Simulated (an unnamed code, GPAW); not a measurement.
**Optical response of a layer of HfTeSe (model structure)**

Wanted: the polarisability per area and the absorbance of a HfTeSe (model structure) sheet. The cell was made here by substitution or stacking, whether or not such a phase is known. The cell is first relaxed with the unnamed code.

Calculated with GPAW 26.7.0; DFT, LDA, plane-wave PAW (GPAW data sets), scalar-relativistic, RPA, optical limit.

### 1. The structure

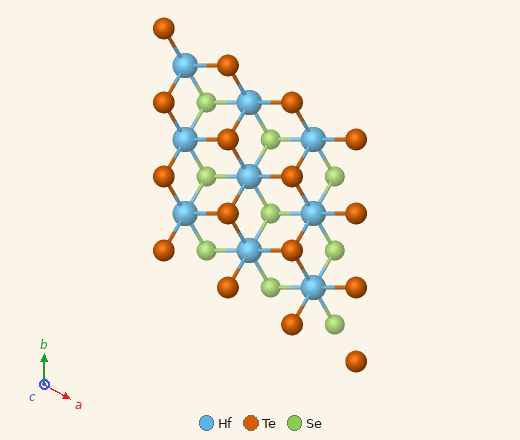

The cell as given, from above (hafnium blue, tellurium orange, selenium green). 3×3×1 cells are drawn. Bonds to atoms that aren't drawn are left out. Some periodic images of atoms are drawn too.

The cell holds 3 atoms: 1 Hf, 1 Te and 1 Se. Its edges and angles: a = 3.939 Å, b = 3.939 Å, c = 30.282 Å, α = 90.0°, β = 90.0°, γ = 120.0°. All S replaced by Se in a single layer of HfTeS. Vacuum lies along c. The height across the vacuum is the one that the program set for its solve, not the one typed.

### 2. Relaxation

Spectra hang on bond lengths, so the cell is first brought to its minimum.

This step: DFT, LDA, plane-wave PAW, default files, scalar-relativistic, relaxation (unnamed code).

File input.yaml:

```yaml
crystal:
  lattice:
    - [3.9386064228, 5.8e-09, 0.0]
    - [-1.9693032164, 3.4109332147, 0.0]
    - [0.0, 0.0, 19.13981469]
  atoms:
    - { symbol: Hf, position: [0.3333333333, 0.6666666667, 0.48404079] }
    - { symbol: Te, position: [0.0, 0.0, 0.58467219] }
    - { symbol: Se, position: [0.6666666667, 0.3333333333, 0.41532781] }
  periodic: [true, true, false]
kpoints:
  mp_grid: { grid: [7, 7, 1] }
scf:
  occupations: { method: fermi_dirac, width: 0.05 }
hamiltonian:
  xc: lda
output:
  forces: true
  stress: true
  write_density: true
  write_potential: true
  elf: true
  volumetric_format: npy
relax:
  f_tol: 0.02
  max_steps: 50
  cell: {}
```

Launch:

```sh
dft run input.yaml --threads 1 --pin off --max-ram 4096MiB --backend cpu --events-out ev --progress --plain --runs-dir out
```

Numbers of over 12 decimals in the logs are rounded to 6 here.

Log:

```text
Warning: crystal.periodic: the lattice vector that does not repeat stood 0.000° off the slab's normal, 19.140 Å along it as the deck builds it. The run solves the slab on a vector along the normal, 30.282 Å long, with every atom where it was (on the deck's vector they left 15.90 Å outside them, and the widest stretch free of ions among them is 1.93 Å). A fractional position that the run reports is one of the run's ce [...]
crystal.periodic: the lattice vector that does not repeat stood 0.000° off the slab's normal, 19.140 Å along it as the deck builds it. The run solves the slab on a vector along the normal, 30.282 Å long, with every atom where it was (on the deck's vector they left 15.90 Å outside them, and the widest stretch free of ions among them is 1.93 Å). A fractional position that the run reports is one of the run's cell, which [...]
Engine: dft, aarch64-unknown-linux-gnu
Pseudopotentials: kind: paw
Pseudopotential: Hf, paw, valence charge 26, recommended cutoff 420 eV (normal), Hf.paw
Pseudopotential: Te, paw, valence charge 16, recommended cutoff 420 eV (normal), Te.paw
Pseudopotential: Se, paw, valence charge 16, recommended cutoff 420 eV (normal), Se.paw
Functional definition: SPW92
  exchange = slater_x
  correlation = pw_c
Crystal: 3 atoms, lattice volume = 406.824 Å³
Basis set: ecut = 420 eV, 8057 PW (Γ)
Bands: 35, of which v1, the nominal top of the filled ones, is band 29 counted from 1 (28 counted from 0)
Symmetry: 6 space group operations
Space group: P3m1 (ITA 156), of the structure as read, at distance tolerance 7.4e-5 Å
k-points: 8 of 49 (time reversal used)
Non-local potential: Hf, projectors of the file, l = 0: 3, l = 1: 2, l = 2: 2, l = 3: 3
Non-local potential: Te, projectors of the file, l = 0: 2, l = 1: 2, l = 2: 2, l = 3: 2
Non-local potential: Se, projectors of the file, l = 0: 2, l = 1: 2, l = 2: 3, l = 3: 1
PAW form: soft (Blöchl's): semilocal exchange-correlation on the pseudo side does not see the compensation charge
PAW frozen core: Hf, regenerated for the run's functional, and the local potential with it (the file was generated under x = pbe(κ = 0.804, μ = 0.219515), c = pbe(β = 0.066725))
PAW frozen core: Te, regenerated for the run's functional, and the local potential with it (the file was generated under x = pbe(κ = 0.804, μ = 0.219515), c = pbe(β = 0.066725))
PAW frozen core: Se, regenerated for the run's functional, and the local potential with it (the file was generated under x = pbe(κ = 0.804, μ = 0.219515), c = pbe(β = 0.066725))
PAW one-centre angular grid: Hf, 590 points (default); XC on 64 Gauss nodes
PAW one-centre angular grid: Te, 590 points (default); XC on 64 Gauss nodes
PAW one-centre angular grid: Se, 590 points (default); XC on 64 Gauss nodes
Initial density: superposition of atomic densities (neutral atoms: chi_scale 0, normalization atom), corrected by the library's trained network
Initial wavefunctions: pseudopotential atomic-orbital guess
Functional: x = slater, c = lda
SCF iter   1: F=—  HF=-27690.118678 eV  |F-HF|=—  |Δ(HF+E_count)|=         —  Δρ=2.64e-3  dr2=7.77e-2  ethr=1.77e-3  ⟨swp⟩=13.2  Hψ=1632  notcnv=0  defer=1
preconditioner: auto → LDOS  [insulator: Δε(μ)=0.671 eV  Ē_g=11.745 eV  σ=0.050 eV  W_gap=0.76  n_scr=60 (ndim 8)  ℏωp=10.1 eV  f_vac=0.772  D(μ)=1.26/eV (n_scr^D=6)  ε∞_Penn≈1.7  β→1.0]
SCF iter   2: F=—  HF=-27690.110537 eV  |F-HF|=—  |Δ(HF+E_count)|=   8.14e-3  Δρ=1.06e-3  dr2=7.65e-3  ethr=1.34e-4  ⟨swp⟩=4.0  Hψ=714  notcnv=0  defer=5
SCF iter   3: F=—  HF=-27690.109413 eV  |F-HF|=—  |Δ(HF+E_count)|=   1.12e-3  Δρ=5.49e-4  dr2=2.13e-3  ethr=1.32e-5  ⟨swp⟩=3.0  Hψ=633  notcnv=0  defer=5
SCF iter   4: F=—  HF=-27690.108314 eV  |F-HF|=—  |Δ(HF+E_count)|=   1.10e-3  Δρ=1.25e-4  dr2=1.84e-4  ethr=3.67e-6  ⟨swp⟩=2.9  Hψ=626  notcnv=0  defer=5
SCF iter   5: F=—  HF=-27690.108276 eV  |F-HF|=—  |Δ(HF+E_count)|=   3.81e-5  Δρ=4.13e-5  dr2=1.20e-5  ethr=3.18e-7  ⟨swp⟩=3.0  Hψ=537  notcnv=0  defer=5
SCF iter   6: F=—  HF=-27690.108349 eV  |F-HF|=—  |Δ(HF+E_count)|=   7.24e-5  Δρ=1.46e-5  dr2=2.93e-6  ethr=2.08e-8  ⟨swp⟩=3.0  Hψ=566  notcnv=0  defer=5
SCF iter   7: F=—  HF=-27690.108350 eV  |F-HF|=—  |Δ(HF+E_count)|=   8.73e-7  Δρ=4.86e-6  dr2=1.98e-7  ethr=5.05e-9  ⟨swp⟩=3.0  Hψ=469  notcnv=0  defer=5
SCF iter   8: F=-27690.108350 eV  HF=-27690.108350 eV  |F-HF|=1.60e-8  |Δ(HF+E_count)|=   1.43e-7  Δρ=1.57e-6  dr2=1.06e-8  ethr=1.72e-10  ⟨swp⟩=14.1  Hψ=2426  notcnv=0
SCF 1 converged in 8 iterations: F = -27690.108350 eV  dr2 = 1.06e-8
  greatest PAW one-centre occupation: 1.000 electrons in one spin orbital (limit 2), on the Se atom at site 2 (counted from 0), in its partial waves of l = 2
relax step   1: F+E_penalty+E_count = -27690.10834969 eV  Δ(F+E_penalty+E_count) = +0.000e0 eV  max|allowed force component| = 1.273e0 eV/Å  Δτ_max = 0.0000 Å  P = -3.618 N/m  Ω = 406.824 Å³  fix = [c, alpha, beta]  reactions: c +0.000 N/m  (8 SCF iters, dr2 threshold 1.00e-7 eV, accepted)
Crystal: 3 atoms, lattice volume = 380.105 Å³
Basis set: ecut = 420 eV, 7457 PW (Γ)
Initial density: handed on by an earlier stage of this run
Initial wavefunctions: those handed on with the density
iter 1 solved again at ethr=6.05e-4 eV; its pass at ethr=3.10e-3 eV (dr2=3.51e-1 eV) is discarded
SCF iter   1: F=—  HF=-27690.257459 eV  |F-HF|=—  |Δ(HF+E_count)|=         —  Δρ=3.98e-3  dr2=3.50e-1  ethr=6.05e-4  ⟨swp⟩=2.1  Hψ=1898  notcnv=0
preconditioner: auto → LDOS  [insulator: Δε(μ)=0.663 eV  Ē_g=11.948 eV  σ=0.050 eV  W_gap=0.69  n_scr=48 (ndim 8)  ℏωp=10.4 eV  f_vac=0.773  D(μ)=1.16/eV (n_scr^D=6)  ε∞_Penn≈1.8  β→1.0]
SCF iter   2: F=—  HF=-27690.240096 eV  |F-HF|=—  |Δ(HF+E_count)|=   1.74e-2  Δρ=2.49e-3  dr2=1.70e-1  ethr=6.03e-4  ⟨swp⟩=5.1  Hψ=583  notcnv=0  defer=2
SCF iter   3: F=—  HF=-27690.217590 eV  |F-HF|=—  |Δ(HF+E_count)|=   2.25e-2  Δρ=4.90e-4  dr2=1.46e-3  ethr=2.93e-4  ⟨swp⟩=4.0  Hψ=476  notcnv=0  defer=8
SCF iter   4: F=—  HF=-27690.218439 eV  |F-HF|=—  |Δ(HF+E_count)|=   8.49e-4  Δρ=2.23e-4  dr2=3.37e-4  ethr=2.51e-6  ⟨swp⟩=3.2  Hψ=559  notcnv=0  defer=8
SCF iter   5: F=—  HF=-27690.218359 eV  |F-HF|=—  |Δ(HF+E_count)|=   7.97e-5  Δρ=8.96e-5  dr2=2.03e-5  ethr=5.80e-7  ⟨swp⟩=3.0  Hψ=515  notcnv=0  defer=8
SCF iter   6: F=—  HF=-27690.218434 eV  |F-HF|=—  |Δ(HF+E_count)|=   7.45e-5  Δρ=3.57e-5  dr2=4.02e-6  ethr=3.50e-8  ⟨swp⟩=3.0  Hψ=629  notcnv=0  defer=8
SCF iter   7: F=—  HF=-27690.218431 eV  |F-HF|=—  |Δ(HF+E_count)|=   2.46e-6  Δρ=1.29e-5  dr2=4.66e-7  ethr=6.94e-9  ⟨swp⟩=3.0  Hψ=634  notcnv=0  defer=8
[...]
SCF iter   2: F=—  HF=-27690.319177 eV  |F-HF|=—  |Δ(HF+E_count)|=   8.05e-4  Δρ=1.41e-3  dr2=5.38e-2  ethr=6.82e-5  ⟨swp⟩=3.9  Hψ=564  notcnv=0
SCF iter   3: F=—  HF=-27690.313076 eV  |F-HF|=—  |Δ(HF+E_count)|=   6.10e-3  Δρ=3.52e-4  dr2=3.42e-3  ethr=6.82e-5  ⟨swp⟩=3.5  Hψ=429  notcnv=0
SCF iter   4: F=—  HF=-27690.312809 eV  |F-HF|=—  |Δ(HF+E_count)|=   2.67e-4  Δρ=1.20e-4  dr2=1.43e-4  ethr=5.90e-6  ⟨swp⟩=2.1  Hψ=369  notcnv=0  defer=1
SCF iter   5: F=—  HF=-27690.312896 eV  |F-HF|=—  |Δ(HF+E_count)|=   8.70e-5  Δρ=3.45e-5  dr2=4.61e-6  ethr=2.46e-7  ⟨swp⟩=3.4  Hψ=565  notcnv=0  defer=1
SCF iter   6: F=—  HF=-27690.312899 eV  |F-HF|=—  |Δ(HF+E_count)|=   2.60e-6  Δρ=1.04e-5  dr2=4.67e-7  ethr=7.94e-9  ⟨swp⟩=3.1  Hψ=549  notcnv=0  defer=1
SCF iter   7: F=-27690.312899 eV  HF=-27690.312899 eV  |F-HF|=2.35e-8  |Δ(HF+E_count)|=   2.82e-7  Δρ=3.80e-6  dr2=6.90e-8  ethr=5.17e-10  ⟨swp⟩=15.4  Hψ=2764  notcnv=0
SCF 3 converged in 7 iterations: F = -27690.312899 eV  dr2 = 6.90e-8
  Residual-converged pass: ⟨swp⟩=1.0  Hψ=312  notcnv=0  max |occ|·‖R‖ = 7.0e-9 eV (tolerance 1.0e-8 eV)  dr2=6.90e-8  dr2_onsite=1.69e-8  max |Δocc| = 6.4e-13
relax step   3: F+E_penalty+E_count = -27690.31289902 eV  Δ(F+E_penalty+E_count) = -9.447e-2 eV  max|allowed force component| = 3.459e-1 eV/Å  Δτ_max = 0.1273 Å  P = -0.724 N/m  Ω = 370.940 Å³  energy of the carried Pulay correction = +1.585e-3 eV  fix = [c, alpha, beta]  reactions: c -0.000 N/m  (7 SCF iters, dr2 threshold 3.00e-7 eV, accepted)
[...]
relax step   4: F+E_penalty+E_count = -27690.32119509 eV  Δ(F+E_penalty+E_count) = -8.296e-3 eV  max|allowed force component| = 6.666e-2 eV/Å  Δτ_max = 0.0229 Å  P = -0.156 N/m  Ω = 370.129 Å³  energy of the carried Pulay correction = +1.622e-3 eV  fix = [c, alpha, beta]  reactions: c -0.000 N/m  (6 SCF iters, dr2 threshold 3.00e-7 eV, accepted)
[...]
relax step   5: F+E_penalty+E_count = -27690.32161229 eV  Δ(F+E_penalty+E_count) = -4.172e-4 eV  max|allowed force component| = 8.464e-3 eV/Å  Δτ_max = 0.0060 Å  P = +0.040 N/m  Ω = 369.733 Å³  energy of the carried Pulay correction = +1.640e-3 eV  fix = [c, alpha, beta]  reactions: c +0.000 N/m  (5 SCF iters, dr2 threshold 2.78e-7 eV, accepted)
Initial wavefunctions: pseudopotential atomic-orbital guess (no wavefunctions were taken with the density)
iter 1 solved again at ethr=2.24e-6 eV; its pass at ethr=3.10e-3 eV (dr2=1.30e-3 eV) is discarded
SCF iter   1: F=—  HF=-27690.320034 eV  |F-HF|=—  |Δ(HF+E_count)|=         —  Δρ=4.50e-5  dr2=1.04e-6  ethr=2.24e-6  ⟨swp⟩=4.8  Hψ=2644  notcnv=0
eigensolver tolerance schedule: the retry pair's looser diagonalisation over-reported the residual by 1241.89 of it (diagonalisation noise at 8.65 of the residual, at the tolerance the schedule requests for it); recorded, not acted on — ethr = c·dr2/N_el stays at c = 1.0e-1
preconditioner: auto → LDOS  [insulator: Δε(μ)=0.350 eV  Ē_g=11.884 eV  σ=0.050 eV  W_gap=0.67  n_scr=48 (ndim 8)  ℏωp=10.6 eV  f_vac=0.768  D(μ)=1.11/eV (n_scr^D=6)  ε∞_Penn≈1.8  β→1.0]
SCF iter   2: F=—  HF=-27690.320121 eV  |F-HF|=—  |Δ(HF+E_count)|=   8.70e-5  Δρ=3.05e-5  dr2=2.46e-6  ethr=1.80e-9  ⟨swp⟩=5.2  Hψ=931  notcnv=0
SCF iter   3: F=—  HF=-27690.320116 eV  |F-HF|=—  |Δ(HF+E_count)|=   4.92e-6  Δρ=1.05e-5  dr2=5.02e-7  ethr=1.80e-9  ⟨swp⟩=3.5  Hψ=621  notcnv=0
SCF iter   4: F=—  HF=-27690.320116 eV  |F-HF|=—  |Δ(HF+E_count)|=   3.54e-7  Δρ=2.17e-6  dr2=8.03e-8  ethr=8.65e-10  ⟨swp⟩=2.9  Hψ=624  notcnv=0
SCF iter   5: F=—  HF=-27690.320116 eV  |F-HF|=—  |Δ(HF+E_count)|=   1.70e-8  Δρ=4.78e-7  dr2=6.31e-10  ethr=1.39e-10  ⟨swp⟩=4.0  Hψ=648  notcnv=0
SCF iter   6: F=—  HF=-27690.320116 eV  |F-HF|=—  |Δ(HF+E_count)|=  3.67e-10  Δρ=1.59e-7  dr2=1.14e-10  ethr=1.09e-12  ⟨swp⟩=3.5  Hψ=630  notcnv=0
SCF iter   7: F=-27690.320116 eV  HF=-27690.320116 eV  |F-HF|=2.55e-11  |Δ(HF+E_count)|=  2.07e-10  Δρ=4.45e-8  dr2=5.82e-12  ethr=1.00e-12  ⟨swp⟩=12.1  Hψ=2100  notcnv=0
SCF 6 converged in 7 iterations: F = -27690.320116 eV  dr2 = 5.82e-12
relax step   6: F+E_penalty+E_count = -27690.32011605 eV  Δ(F+E_penalty+E_count) = +1.496e-3 eV  max|allowed force component| = 8.799e-3 eV/Å  Δτ_max = 0.0000 Å  P = +0.035 N/m  Ω = 369.733 Å³  fix = [c, alpha, beta]  reactions: c +0.000 N/m  stress off target by 3.49e-2 N/m on what of the cell is left free  SCF on the basis re-selected at this cell (its energy is not comparable with the rows above)  (7 SCF iters)
basis re-selected at this cell: Δ(F+E_penalty+E_count) = +1.496e-3 eV, ΔP = -0.005 N/m vs the last step (what re-selecting the basis moved, of the pressure what is left beyond the Pulay correction that the steps carried, after the strain that the cell walked since its last selection, with what the two solves' SCF thresholds leave and, on support functions, any second-order correction that the steps lacked; it is no m [...]
WARN: The output density's exchange-correlation potential varies sharply where the density is thin. Do not read a vacuum level from v_tot or v_xc, or from such a field of the output density. On a cell that repeats whose density bears no net charge and no dipole along the vacuum's axis use v_es (v_loc + v_h of the components); under efield.dipole_correction with no amplitude use v_es + v_field, which holds any externa [...]
SCF converged after 7 iterations
Free energy (F): -27690.320116 eV
Harris-Foulkes:  -27690.320116 eV  (|F-HF|=2.55e-11)
Internal energy: -27690.311962 eV  (E = F + TS)
E sigma→0 (E₀):  -27690.316039 eV
Entropy (-TS):   -0.008154 eV (-2.718 meV/atom)
Fermi energy:    -5.031195 eV
--- Per-component energies (eV) ---
  E_band       = -1704.899162
  E_kinetic    = 725.591763
  E_local      = -160094.476808  (includes V_loc(G=0)·N_el)
  E_nonlocal   = -2126.801437
  E_hartree    = 79506.705941
  E_xc         = -525.432667
  E_vxc        = -470.551257  (∫ρ·V_xc dr)
  E_paw        = -13021.809588  (= ΣΔE_a)
  E_vpaw       = 1247.927541  (= ΣTr[D̂ρ^β])
  E_aug_tail   = -0.000819  (compensation charges beyond the density's cutoff)
  E_ewald      = 67840.558388
  E_core_change = 5.353266  (= ΣΔE_core)
  E_smearing   = -0.008154  (= −TS)
  E_closure    = -0.000000  (closes the sum)
  Σ components = -27690.320116   (vs F -27690.320116, Δ=0.00e0)
--- Forces (eV/Å), atoms counted from 1 ---
  atom   1  Hf     0.00000000     0.00000000    -0.00514693
  atom   2  Te    -0.00000000    -0.00000000     0.00875370
  atom   3  Se     0.00000000     0.00000000    -0.00374229
  max |Σ_I F_I| component: 1.36e-4 eV/Å
--- 2D stress c σ (N/m, compression-positive) ---
        0.034924      -0.000000       0.000000
       -0.000000       0.034924      -0.000000
        0.000000      -0.000000       0.000000
  P = ½ c Tr σ = 0.0349 N/m
--- Band table (eV; the first three rows and the last of 8) ---
  k-point 0: bands = [... 25 lower, -7.8433, -6.8360, -4.5700, -4.5700, -4.0461, -4.0461, -3.7339, -1.4036, ... 2 higher]
  k-point 1: bands = [... 25 lower, -7.7855, -6.5408, -6.1802, -5.3467, -4.1543, -3.2322, -3.1548, -1.4791, ... 2 higher]
  k-point 2: bands = [... 25 lower, -8.1949, -7.7691, -6.4808, -5.8913, -4.7272, -2.7107, -2.6317, -1.1713, ... 2 higher]
  k-point 7: bands = [... 25 lower, -8.7098, -7.8018, -7.7066, -7.1863, -3.4422, -3.1121, -2.3812, -1.1726, ... 2 higher]
  the weakly bound empty levels are not read free of the cell's end (no_gap_told)
--- Relaxed structure (5 steps of the walk, 5 accepted, 1 SCFs on fresh bases) ---
  F+E_penalty+E_count = -27690.32011605 eV   max|allowed force component| = 8.799e-3 eV/Å   (the final SCF, on the basis selected at the relaxed cell)
  cell:  # Å, volume = 369.7334 Å³
    - [3.754772, 5.516655027794066e-9, 0]
    - [-1.877386, 3.251728, 0]
    - [0, 0, 30.282440]
  atoms:
    - { symbol: Hf, position: [0.333333, 0.666667, 0.308402] }
    - { symbol: Te, position: [0, 0, 0.369642] }
    - { symbol: Se, position: [0.666667, 0.333333, 0.259935] }
```

It took 54 s on 1 thread of Arm Neoverse V2, shared host; peak memory 0.54 GiB.

With the open boundary the program solves in a cell lengthened to 30.3 Å along the normal; volumes below are of that cell.

The steps of the relaxation:

| step | energy less that of the first step (eV) | largest force component (eV/Å) | volume (Å³) |
| --- | --- | --- | --- |
| 1 | 0.0000 | 1.2728 | 406.82 |
| 2 | -0.1101 | 1.3398 | 380.10 |
| 3 | -0.2045 | 0.3459 | 370.94 |
| 4 | -0.2128 | 0.0667 | 370.13 |
| 5 | -0.2133 | 0.0085 | 369.73 |
| 6* | -0.2118 | 0.0088 | 369.73 |

Relaxation steps marked * repeat the geometry before them on a plane-wave basis chosen anew for their cell, so energy and pressure can jump there.

The run keeps the 6 symmetry operations that it works with, so distortions that break them were not tested.

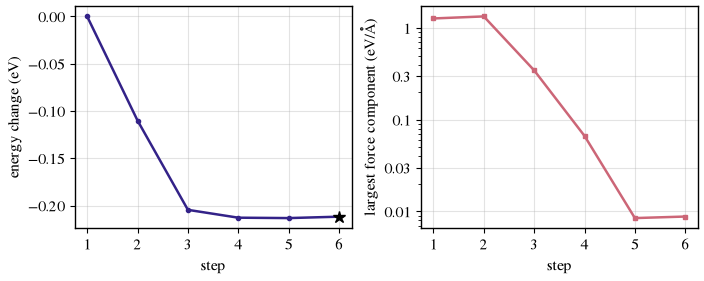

Energy and largest force along the relaxation. Stars mark steps on a basis chosen anew.

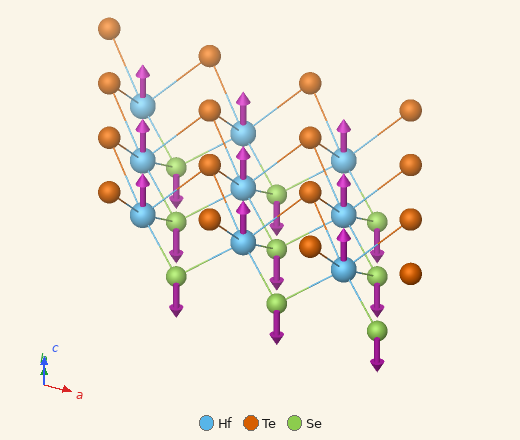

Displacements in the relaxation, exaggerated, measured against the changing cell; the longest in the cell stands for 0.08 Å. Bonds to atoms that aren't drawn are left out. 3×3×1 cells are drawn. Some periodic images of atoms are drawn too.

| cell as run | before | after | change |
| --- | --- | --- | --- |
| a (Å) | 3.939 | 3.755 | -4.7 % |
| b (Å) | 3.939 | 3.755 | -4.7 % |

The atoms that moved most (Å, along periodic axes as changes of fractional coordinates times the final cell, across vacuum about the mean position):

| atom | dx | dy | dz | length |
| --- | --- | --- | --- | --- |
| Se3 | 0.000 | 0.000 | -0.078 | 0.078 |
| Hf1 | 0.000 | 0.000 | 0.075 | 0.075 |

Final coordinates:

```
Hf Te Se
1.0
     3.75477    0.00000    0.00000
    -1.87739    3.25173    0.00000
     0.00000    0.00000   30.28244
Hf Te Se
1 1 1
Direct
  0.33333 0.66667 0.30840
  0.00000 0.00000 0.36964
  0.66667 0.33333 0.25993
```

The relaxation ends with a largest force component of 0.0088 eV/Å.

(Part 1 of 2 ends here.)

[Machine, clock and banner lines and Python warnings are left out of the logs.]

[Logs are printed without paths, hosts, clocks, repeated set-up lines and the standing remarks that a program may print on its own settings, such as how far it seeks lower states.]

[Hosts, paths, dates, database ids (printed as entryN), source tags and the programs' standing remarks are cut or masked in the printed files.]
